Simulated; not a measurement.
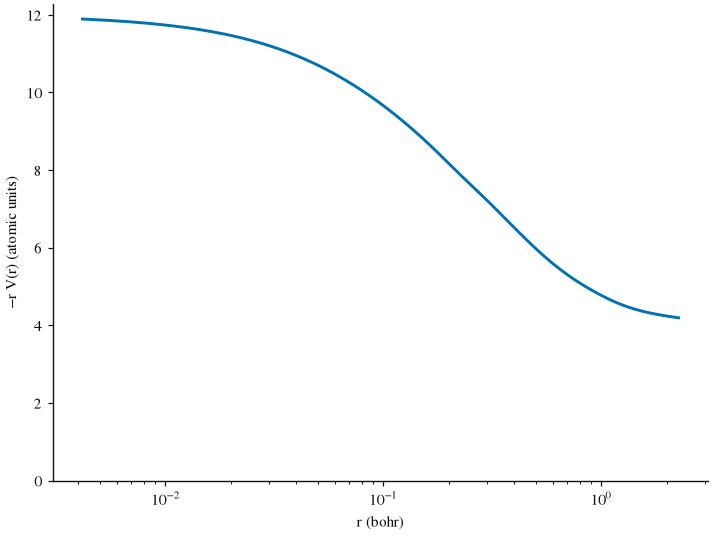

The plot shows the screened charge −r V(r) of the Kohn-Sham potential of spin up for an atom or ion. Computed with the in-house radial solver: non-relativistic Kohn-Sham, AM05, spin-polarised, spherical densities, point nucleus.

### Estimate the nuclear charge and the net charge, and name the species.

The curve was computed for Mg⁴⁺ (Z = 12) in [He] 2s2 2p4 (high spin). Close to the nucleus it reaches 11.9, near the nuclear charge 12. It falls through 8, midway between the nuclear and the ionic charge, at r = 0.21 bohr, and stands at 4.19 at the end of the plot (r = 2.3 bohr); the net charge is +4. The exact potential would level off one unit above the net charge. The configuration can't be read off this curve.

Run time: the run behind this took 0.11 s of wall time on one thread of Arm Neoverse N1. The host was shared with other jobs.
